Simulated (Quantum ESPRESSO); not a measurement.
# Infrared lines of Li₂S

Li₂S (space group Fm3̄m, No. 225), with a = 5.706 Å. The modes were computed with PBE in Quantum ESPRESSO, at the computed lattice constants. Each line is drawn with a width of 12 cm⁻¹, chosen for the plot; the lines are those of transverse modes, and the longitudinal ones of polar modes lie higher.

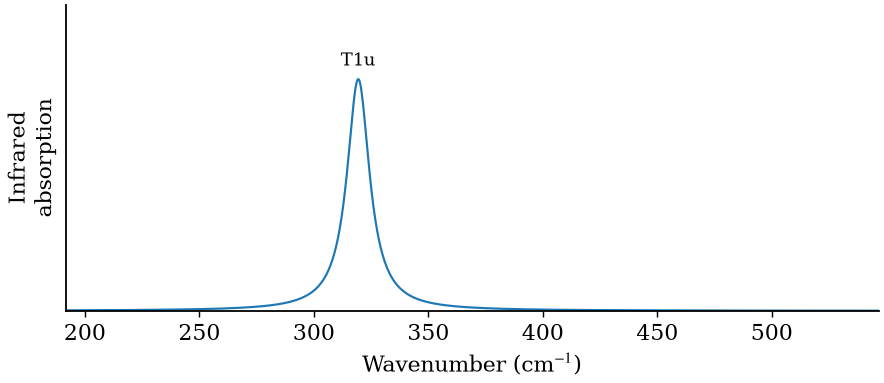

Of the 9 modes at the zone centre three are acoustic. The other 6 lie at two frequencies. Only the T1u mode at 319.4 cm⁻¹ shows in the infrared spectrum.

```
frequency (cm⁻¹)  modes  symmetry  infrared (strongest = 100)
           319.4      3       T1u                         100
           372.6      3       T2g                           0
```

Measured cost of this study's runs, whether or not they are used above (PBE, Li2S, 3 atoms, k-mesh 8×8×8, cutoff 74 Ry), on shared hosts:

| program | run | hardware | wall time |
| --- | --- | --- | --- |
| Quantum ESPRESSO's pw.x | SCF | 4 MPI ranks of AMD EPYC 9R45 (Zen 5) | 3.6 s |
| Quantum ESPRESSO's ph.x | phonons by linear response | 4 MPI ranks of AMD EPYC 9R45 (Zen 5) | 52 s |
| Quantum ESPRESSO's dynmat.x | zone-centre modes, IR and Raman | 1 thread of AMD EPYC 9R45 (Zen 5) | 0.6 s |

Each time is that of one step. Some steps read the files of earlier runs, which need not all be listed here.

[This study's Quantum ESPRESSO runs used version 7.5.]
